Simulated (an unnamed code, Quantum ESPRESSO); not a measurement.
# Cr (Im-3m): electron–phonon coupling with Quantum ESPRESSO, part 2 of 2

Each step names its level of theory.

So far. Step 2 (Relaxation): The largest force is now zero by symmetry and the largest stress component 0.0035 GPa. Step 3 (Second program, ground state): With these potentials, mesh and smearing the cell is at -0.053 GPa. The relaxed cell has a = 2.848 Å (conventional setting).

### 4. Phonons and couplings with ph.x: Fermi–Dirac smearing of 0.1 eV

Level of this step: DFT PBE, scalar-relativistic, plane waves, GBRV ultrasoft pseudopotentials (Quantum ESPRESSO).

ph.x gives each mode's frequency and linewidth; λ of a mode follows from Gaussian double-delta sums over the k mesh, here at four widths.

The input, ph.in:

```
phonons and couplings
&INPUTPH
  prefix          = 'x'
  outdir          = './tmp'
  tr2_ph          = 1.0d-15
  fildyn          = 'x.dyn'
  fildvscf        = 'dvscf'
  ldisp           = .true.
  nq1             = 3
  nq2             = 3
  nq3             = 3
  electron_phonon = 'simple'
  el_ph_ngauss    = 0
  el_ph_sigma     = 0.00734986
  el_ph_nsigma    = 4
  alpha_mix(1)    = 0.5
  amass(1)        = 51.9961
/
```

Command:

```sh
> OMP_NUM_THREADS=1 mpirun -n 4 ph.x -nk 4 -in ph.in > ph.x.log
```

Log:

```text
[banner, memory and clock lines left out]
Program PHONON v.7.5

     ./tmp/x.save/

     IMPORTANT: XC functional enforced from input :
     Exchange-correlation= PBE
                           (   1   4   3   4   0   0   0)
     Any further DFT definition will be discarded
     Please, verify this is what you really want

     G-vector sticks info

     Check: negative core charge=   -0.000005

     negative rho (up, down):  8.057E-04 0.000E+00
     Reading collected, re-writing distributed wavefunctions in ./tmp/

     Dynamical matrices for ( 3, 3, 3)  uniform grid of q-points
     (   4 q-points):
       N         xq(1)         xq(2)         xq(3)
       1   0.000000000   0.000000000   0.000000000
       2   0.288675135   0.288675135   0.000000000
       3   0.577350269   0.288675135   0.288675135
       4  -0.000000000  -0.000000000   0.577350269

     Number and degeneracy of irreps per q-point
       N         xq(1)         xq(2)         xq(3)   N irreps
       1   0.000000000   0.000000000   0.000000000       1
        3
       2   0.288675135   0.288675135   0.000000000       3
     No degeneracy
       3   0.577350269   0.288675135   0.288675135       2
        1   2
       4  -0.000000000  -0.000000000   0.577350269       2
        1   2

     Saving dvscf to file. Distribute only q points, not irreducible representations.

     Calculation of q =    0.0000000   0.0000000   0.0000000

     phonons and couplings

     bravais-lattice index     =            0
     lattice parameter (alat)  =       4.6613  a.u.
     unit-cell volume          =      77.9666 (a.u.)^3
     number of atoms/cell      =            1
     number of atomic types    =            1
     kinetic-energy cut-off    =      52.0000  Ry
     charge density cut-off    =     416.0000  Ry
     convergence threshold     =      1.0E-15
     beta                      =       0.5000
     number of iterations used =            4
     Exchange-correlation= PBE
                           (   1   4   3   4   0   0   0)

     celldm(1)=    4.66133  celldm(2)=    0.00000  celldm(3)=    0.00000
     celldm(4)=    0.00000  celldm(5)=    0.00000  celldm(6)=    0.00000

     crystal axes: (cart. coord. in units of alat)
               a(1) = ( -0.5774  0.5774  0.5774 )
               a(2) = (  0.5774 -0.5774  0.5774 )
               a(3) = (  0.5774  0.5774 -0.5774 )

     reciprocal axes: (cart. coord. in units 2 pi/alat)
               b(1) = ( -0.0000  0.8660  0.8660 )
               b(2) = (  0.8660 -0.0000  0.8660 )
               b(3) = (  0.8660  0.8660  0.0000 )

     Atoms inside the unit cell:

     Cartesian axes

     site n.  atom      mass           positions (alat units)
        1  Cr     51.9961   tau(    1) = (    0.00000    0.00000    0.00000  )

     Computing dynamical matrix for
                    q = (   0.0000000   0.0000000   0.0000000 )

     49 Sym.Ops. (with q -> -q+G )

     G cutoff =  228.9569  (  11057 G-vectors)     FFT grid: ( 32, 32, 32)
     G cutoff =  114.4785  (   3997 G-vectors)  smooth grid: ( 24, 24, 24)

     number of k points=   120  Fermi-Dirac smearing, width (Ry)=  0.0073

     PseudoPot. # 1 for Cr read from file:
     ./pseudo/Cr.upf
     Pseudo is Ultrasoft + core correction, Zval = 14.0
     Using radial grid of  857 points,  6 beta functions with:
                l(1) =   0
                l(2) =   0
                l(3) =   1
                l(4) =   1
                l(5) =   2
                l(6) =   2
     Q(r) pseudized with  8 coefficients,  rinner =    0.950   0.950   0.950
                                                       0.950   0.950

     Mode symmetry, O_h (m-3m)  point group:

     Atomic displacements:
     There are    1 irreducible representations

     Representation     1      3 modes -  To be done

     Alpha used in Ewald sum =   2.8000

     negative rho (up, down):  8.057E-04 0.000E+00

     Representation #   1 modes #   1   2   3

     Self-consistent Calculation

     Pert. #  1: Fermi energy shift (Ry) =     2.8434E-25    -1.2539E-37
     Pert. #  2: Fermi energy shift (Ry) =    -1.0340E-25    -6.2693E-38
     Pert. #  3: Fermi energy shift (Ry) =     1.1848E-25    -4.7020E-38

      thresh= 1.000E-02 alpha_mix =  0.500 |ddv_scf|^2 =  1.114E-05

     Pert. #  1: Fermi energy shift (Ry) =    -2.6657E-25    -1.8367E-39
     Pert. #  2: Fermi energy shift (Ry) =     2.3695E-25     1.7755E-39
     Pert. #  3: Fermi energy shift (Ry) =    -4.3708E-25    -8.8774E-40

      thresh= 3.337E-04 alpha_mix =  0.500 |ddv_scf|^2 =  5.006E-07

     Pert. #  1: Fermi energy shift (Ry) =    -9.5643E-25     5.2040E-40
     Pert. #  2: Fermi energy shift (Ry) =     1.3786E-25     1.2245E-40
     Pert. #  3: Fermi energy shift (Ry) =     2.1110E-25     1.8367E-40

      thresh= 7.075E-05 alpha_mix =  0.500 |ddv_scf|^2 =  4.963E-09

     Pert. #  1: Fermi energy shift (Ry) =    -1.3786E-25     2.2959E-41
     Pert. #  2: Fermi energy shift (Ry) =     3.4466E-26    -2.2959E-41
     Pert. #  3: Fermi energy shift (Ry) =     2.2403E-25     3.8265E-41

      thresh= 7.045E-06 alpha_mix =  0.500 |ddv_scf|^2 =  2.592E-11

     Pert. #  1: Fermi energy shift (Ry) =     1.8525E-25     9.5662E-43
     Pert. #  2: Fermi energy shift (Ry) =    -1.7233E-26    -1.9132E-42
     Pert. #  3: Fermi energy shift (Ry) =    -2.4988E-25    -4.7831E-42

      thresh= 5.091E-07 alpha_mix =  0.500 |ddv_scf|^2 =  1.970E-12

     Pert. #  1: Fermi energy shift (Ry) =    -3.8774E-25    -5.3810E-43
     Pert. #  2: Fermi energy shift (Ry) =    -6.8932E-26    -4.7831E-43
     Pert. #  3: Fermi energy shift (Ry) =    -2.5580E-25     1.0762E-42

      thresh= 1.404E-07 alpha_mix =  0.500 |ddv_scf|^2 =  1.706E-15

     Pert. #  1: Fermi energy shift (Ry) =     3.8774E-26     2.8699E-42
     Pert. #  2: Fermi energy shift (Ry) =     3.4466E-26    -5.9789E-42
     Pert. #  3: Fermi energy shift (Ry) =     0.0000E+00    -5.6799E-43

      thresh= 4.131E-09 alpha_mix =  0.500 |ddv_scf|^2 =  1.732E-17

     End of self-consistent calculation

     Convergence has been achieved

     Number of q in the star =    1
     List of q in the star:
          1   0.000000000   0.000000000   0.000000000

     Diagonalizing the dynamical matrix

     q = (    0.000000000   0.000000000   0.000000000 )

 **************************************************************************
     freq (    1) =       0.326104 [THz] =      10.877659 [cm-1]
     freq (    2) =       0.326104 [THz] =      10.877659 [cm-1]
     freq (    3) =       0.326104 [THz] =      10.877659 [cm-1]
 **************************************************************************

     Mode symmetry, O_h (m-3m)  point group:

[...]
lattice parameter (alat)  =       4.6613  a.u.
     unit-cell volume          =      77.9666 (a.u.)^3
     number of atoms/cell      =            1
     number of atomic types    =            1
     number of electrons       =        14.00
     number of Kohn-Sham states=           14
     kinetic-energy cutoff     =      52.0000  Ry
     charge density cutoff     =     416.0000  Ry
     Exchange-correlation= PBE
                           (   1   4   3   4   0   0   0)

     celldm(1)=   4.661333  celldm(2)=   0.000000  celldm(3)=   0.000000
     celldm(4)=   0.000000  celldm(5)=   0.000000  celldm(6)=   0.000000

     crystal axes: (cart. coord. in units of alat)
               a(1) = (  -0.577350   0.577350   0.577350 )
               a(2) = (   0.577350  -0.577350   0.577350 )
               a(3) = (   0.577350   0.577350  -0.577350 )

     reciprocal axes: (cart. coord. in units 2 pi/alat)
               b(1) = ( -0.000000  0.866025  0.866025 )
               b(2) = (  0.866025 -0.000000  0.866025 )
               b(3) = (  0.866025  0.866025  0.000000 )

     PseudoPot. # 1 for Cr read from file:
     ./pseudo/Cr.upf
     Pseudo is Ultrasoft + core correction, Zval = 14.0
     Using radial grid of  857 points,  6 beta functions with:
[...]
l(5) =   2
                l(6) =   2
     Q(r) pseudized with  8 coefficients,  rinner =    0.950   0.950   0.950
                                                       0.950   0.950

     atomic species   valence    mass     pseudopotential
     Cr               14.00    51.99610     Cr( 1.00)

     48 Sym. Ops., with inversion, found

   Cartesian axes

     site n.     atom                  positions (alat units)
         1        Cr     tau(   1) = (   0.0000000   0.0000000   0.0000000  )

     number of k points=  1080  Fermi-Dirac smearing, width (Ry)=  0.0073

     Number of k-points >= 100: set verbosity='high' to print them.

     Dense  grid:    11057 G-vectors     FFT dimensions: (  32,  32,  32)

     Smooth grid:     3997 G-vectors     FFT dimensions: (  24,  24,  24)

     Check: negative core charge=   -0.000005

     The potential is recalculated from file :
     ./tmp/_ph0/x.q_4/x.save/charge-density

     negative rho (up, down):  8.057E-04 0.000E+00
     Starting wfcs are   10 atomic +    4 random wfcs

     Band Structure Calculation
     Davidson diagonalization with overlap

     ethr =  7.14E-11,  avg # of iterations = 11.1

     End of band structure calculation

     Number of k-points >= 100: set verbosity='high' to print the bands.

     the Fermi energy is    19.4890 ev

     Writing config to output data dir ./tmp/_ph0/x.q_4/x.save/ :
     XML data file

     phonons and couplings

     bravais-lattice index     =            0
     lattice parameter (alat)  =       4.6613  a.u.
     unit-cell volume          =      77.9666 (a.u.)^3
     number of atoms/cell      =            1
     number of atomic types    =            1
     kinetic-energy cut-off    =      52.0000  Ry
     charge density cut-off    =     416.0000  Ry
     convergence threshold     =      1.0E-15
     beta                      =       0.5000
     number of iterations used =            4
     Exchange-correlation= PBE
                           (   1   4   3   4   0   0   0)

     celldm(1)=    4.66133  celldm(2)=    0.00000  celldm(3)=    0.00000
     celldm(4)=    0.00000  celldm(5)=    0.00000  celldm(6)=    0.00000

     crystal axes: (cart. coord. in units of alat)
               a(1) = ( -0.5774  0.5774  0.5774 )
               a(2) = (  0.5774 -0.5774  0.5774 )
               a(3) = (  0.5774  0.5774 -0.5774 )

     reciprocal axes: (cart. coord. in units 2 pi/alat)
               b(1) = ( -0.0000  0.8660  0.8660 )
               b(2) = (  0.8660 -0.0000  0.8660 )
               b(3) = (  0.8660  0.8660  0.0000 )

     Atoms inside the unit cell:

     Cartesian axes

     site n.  atom      mass           positions (alat units)
        1  Cr     51.9961   tau(    1) = (    0.00000    0.00000    0.00000  )

     Computing dynamical matrix for
                    q = (  -0.0000000  -0.0000000   0.5773503 )

      8 Sym.Ops. (no q -> -q+G )

     G cutoff =  228.9569  (  11057 G-vectors)     FFT grid: ( 32, 32, 32)
     G cutoff =  114.4785  (   3997 G-vectors)  smooth grid: ( 24, 24, 24)

     number of k points=  1080  Fermi-Dirac smearing, width (Ry)=  0.0073

     PseudoPot. # 1 for Cr read from file:
     ./pseudo/Cr.upf
     Pseudo is Ultrasoft + core correction, Zval = 14.0
     Using radial grid of  857 points,  6 beta functions with:
                l(1) =   0
                l(2) =   0
                l(3) =   1
                l(4) =   1
                l(5) =   2
                l(6) =   2
     Q(r) pseudized with  8 coefficients,  rinner =    0.950   0.950   0.950
                                                       0.950   0.950

     Mode symmetry, C_4v (4mm)  point group:

     Atomic displacements:
     There are    2 irreducible representations

     Representation     1      1 modes -  To be done

     Representation     2      2 modes -  To be done

     Alpha used in Ewald sum =   2.8000

     negative rho (up, down):  8.057E-04 0.000E+00

     Representation #   1 mode #   1

     Self-consistent Calculation

[...]
End of self-consistent calculation

     Convergence has been achieved

     Representation #   2 modes #   2   3

     Self-consistent Calculation

      thresh= 1.000E-02 alpha_mix =  0.500 |ddv_scf|^2 =  6.078E-05

      thresh= 7.796E-04 alpha_mix =  0.500 |ddv_scf|^2 =  6.186E-07

      thresh= 7.865E-05 alpha_mix =  0.500 |ddv_scf|^2 =  1.871E-08

      thresh= 1.368E-05 alpha_mix =  0.500 |ddv_scf|^2 =  8.837E-10

      thresh= 2.973E-06 alpha_mix =  0.500 |ddv_scf|^2 =  3.931E-12

      thresh= 1.983E-07 alpha_mix =  0.500 |ddv_scf|^2 =  6.688E-14

      thresh= 2.586E-08 alpha_mix =  0.500 |ddv_scf|^2 =  1.129E-15

      thresh= 3.359E-09 alpha_mix =  0.500 |ddv_scf|^2 =  3.780E-17

     End of self-consistent calculation

     Convergence has been achieved

     Number of q in the star =    6
     List of q in the star:
          1   0.000000000   0.000000000   0.577350269
          2   0.577350269  -0.000000000   0.000000000
          3  -0.577350269   0.000000000  -0.000000000
          4  -0.000000000   0.577350269  -0.000000000
          5   0.000000000  -0.577350269   0.000000000
          6  -0.000000000  -0.000000000  -0.577350269

     Diagonalizing the dynamical matrix

     q = (   -0.000000000  -0.000000000   0.577350269 )

 **************************************************************************
     freq (    1) =       6.515419 [THz] =     217.330977 [cm-1]
     freq (    2) =       6.515419 [THz] =     217.330977 [cm-1]
     freq (    3) =      10.111465 [THz] =     337.282169 [cm-1]
 **************************************************************************

     Mode symmetry, C_4v (4mm)  point group:

     freq (   1-   2) =        217.3  [cm-1]   --> E    G_5 D_5
     freq (   3-   3) =        337.3  [cm-1]   --> A_1  G_1 D_1

     Gaussian Broadening:   0.007 Ry, ngauss=   0
     DOS =  7.925713 states/spin/Ry/Unit Cell at Ef= 19.496160 eV
     double delta at Ef =131.749422
[...]
Gaussian Broadening:   0.015 Ry, ngauss=   0
     DOS =  6.162671 states/spin/Ry/Unit Cell at Ef= 19.494184 eV
     double delta at Ef = 85.478776
[...]
lambda(    2)=  0.6239   gamma=  155.87 GHz
     lambda(    3)=  0.2040   gamma=  122.73 GHz

     Gaussian Broadening:   0.022 Ry, ngauss=   0
     DOS =  5.561769 states/spin/Ry/Unit Cell at Ef= 19.484425 eV
     double delta at Ef = 72.976301
     lambda(    1)=  0.5266   gamma=  118.72 GHz
     lambda(    2)=  0.5266   gamma=  118.72 GHz
     lambda(    3)=  0.2102   gamma=  114.12 GHz

     Gaussian Broadening:   0.029 Ry, ngauss=   0
     DOS =  5.385461 states/spin/Ry/Unit Cell at Ef= 19.466499 eV
     double delta at Ef = 70.354047
     lambda(    1)=  0.4889   gamma=  106.74 GHz
     lambda(    2)=  0.4889   gamma=  106.74 GHz
     lambda(    3)=  0.2171   gamma=  114.17 GHz
```

This step gave:

```yaml
highest_frequency_solved_or_plainly_interpolated: 337.3 cm⁻¹
omega_log_against_width: 30.27, 29.62, 29.69, 29.85 meV, at widths 0.1 to 0.4 eV
```

As ph.x prints them, no sum rule imposed; at the zone centre the sum is no linewidth. Double-delta sums:

| q1 | q2 | q3 | star | mode | omega (meV) | lambda_q, sigma 0.1 eV | lambda_q, sigma 0.2 eV | lambda_q, sigma 0.3 eV | lambda_q, sigma 0.4 eV | half width at sigma 0.2 (meV) |
| --- | --- | --- | --- | --- | --- | --- | --- | --- | --- | --- |
| 0 | 0 | 0 | 1 | 1 | 1.349 | 0 | 0 | 0 | 0 | 4.14e-5 |
| 0 | 0 | 0 | 1 | 2 | 1.349 | 0 | 0 | 0 | 0 | 4.14e-5 |
| 0 | 0 | 0 | 1 | 3 | 1.349 | 0 | 0 | 0 | 0 | 4.14e-5 |
| 0 | 0 | 0.3333 | 12 | 1 | 22.18 | 0.0532 | 0.1083 | 0.1109 | 0.1123 | 0.07577 |
| 0 | 0 | 0.3333 | 12 | 2 | 28.01 | 0.1169 | 0.096 | 0.0749 | 0.0672 | 0.1072 |
| 0 | 0 | 0.3333 | 12 | 3 | 36.9 | 0.4233 | 0.2132 | 0.1582 | 0.1324 | 0.4132 |
| 0 | 0.3333 | 0.3333 | 8 | 1 | 34.8 | 0.1457 | 0.0698 | 0.0503 | 0.0553 | 0.1202 |
| 0 | 0.3333 | 0.3333 | 8 | 2 | 36.88 | 0.0143 | 0.0216 | 0.0421 | 0.0621 | 0.04177 |
| 0 | 0.3333 | 0.3333 | 8 | 3 | 36.88 | 0.0143 | 0.0216 | 0.0421 | 0.0621 | 0.04177 |
| 0.3333 | 0.3333 | -0.3333 | 6 | 1 | 26.95 | 0.8989 | 0.6239 | 0.5266 | 0.4889 | 0.6446 |
| 0.3333 | 0.3333 | -0.3333 | 6 | 2 | 26.95 | 0.8989 | 0.6239 | 0.5266 | 0.4889 | 0.6446 |
| 0.3333 | 0.3333 | -0.3333 | 6 | 3 | 41.82 | 0.1811 | 0.204 | 0.2102 | 0.2171 | 0.5076 |

Mean over the q mesh without its centre; few wavevectors enter, so none of the widths can be taken as converged. Coupling constant λ, lambda against Gaussian width:

| Gaussian width (eV) | coupling constant λ, lambda |
| --- | --- |
| 0.100 | 0.784 |
| 0.200 | 0.562 |
| 0.300 | 0.492 |
| 0.400 | 0.475 |

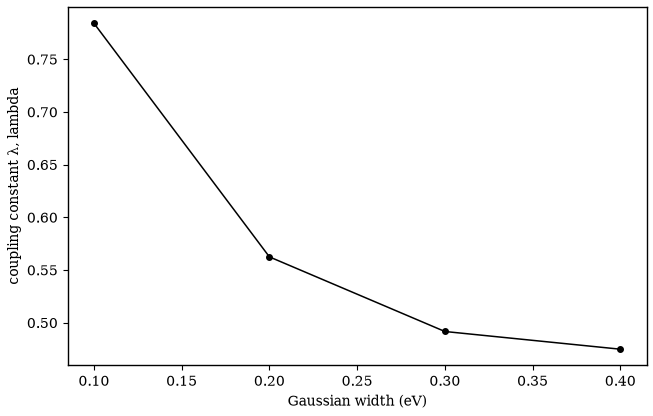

Coupling constant λ, lambda against Gaussian width.

λ runs from 0.784 at 0.1 eV to 0.475 at 0.4 eV.

### 5. Results

```
phonon run of the rows without a label of their own                                               : PBE, q 3×3×3, k 15×15×15
coupling λ by Gaussian sums at 0.2 eV, Quantum ESPRESSO, GBRV, cutoff 707 eV, q 3×3×3, k 15×15×15 : 0.562
```

**Reading.** Under gradient-corrected functionals ph.x can misplace modes where the density is low; no frozen-phonon run checks these frequencies. In the last run that gave them, λ from the Gaussian sums still varies by a factor of 1.7 between widths of 0.1 and 0.4 eV; these sums hold few wavevectors and leave out the zone centre.

[Logs are printed without paths, hosts, clocks, repeated set-up lines and the standing remarks that a program may print on its own settings, such as how far it seeks lower states.]

[Hosts, paths, dates, database ids (printed as entryN), source tags and the programs' standing remarks are cut or masked in the printed files.]
